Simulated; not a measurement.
# S_O in AlPO₄: formation energy and charge states

S on an O site (S_O) in AlPO₄ (P3₁21), in a supercell of 72 atoms. The total energies were computed with LDA, at geometries from PBEsol. Formation energies are given with chemical potentials of the pure elements. For O that is the O-rich limit. Other conditions shift all charge states alike, by an amount that depends on the compounds of S too. The solid line is the lowest formation energy, dotted lines continue each charge state, and the slope is the charge.

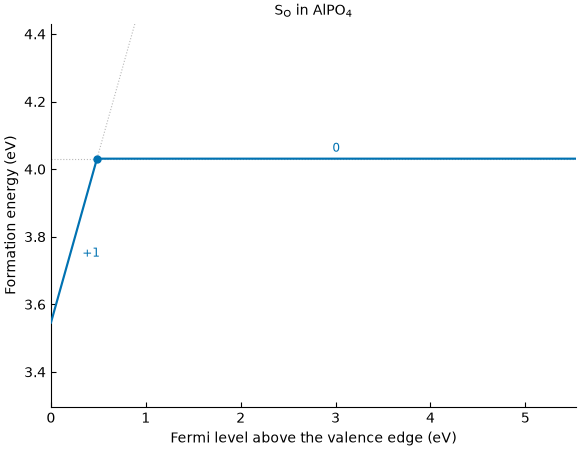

## Exercises

1. Which charge state is the lowest with the Fermi level 3.3 eV above the valence edge, and what does the defect cost there?
2. Where is the level ε(+1/0)?
3. Does it act as a donor or an acceptor when the Fermi level is in the middle of the gap?

## Answers

1. 0, at 4.03 eV.
2. 0.49 eV above the valence edge, which is 5.05 eV below the conduction edge.
3. Neither: it is neutral there.

Charge states from +1 to −1 were run. Charged states carry corrections for the periodic images and the potential's zero, of up to 0.51 eV. LDA gives a gap of 5.53 eV, probably less than the measured one, and it can misplace deep levels by an eV or more. S is taken from the pure element. If one of its compounds is more stable under these conditions, the defect costs more, by the same amount in every charge state. Whether AlPO₄ takes this structure at room conditions isn't tested here.

Wall times in the study that this comes from, which may hold more runs than are used here, all on 4 threads of Arm Neoverse V1, shared host:

| run | level | formula | atoms | charge | k-mesh | cutoff | wall time |
| --- | --- | --- | --- | --- | --- | --- | --- |
| SCF and fields at the nuclei | LDA, spin-polarised | Al12P12SO47 | 72 | -1 | 1×1×1 | 420 eV | 55 s |
| SCF | LDA | Al12P12SO47 | 72 | 0 | 1×1×1 | 420 eV | 23 s |
| SCF and fields at the nuclei | LDA, spin-polarised | Al12P12SO47 | 72 | +1 | 1×1×1 | 420 eV | 55 s |
| SCF and bands | LDA | AlPO4 | 18 | 0 | 2×2×1 | 420 eV | 3.7 min |
| place-levels (post-processing) | LDA | Al12P12SO47 | 72 | 0 | – | – | 0.22 s |

Each time is that of one step. Some steps read the files of earlier runs, which need not all be listed here.
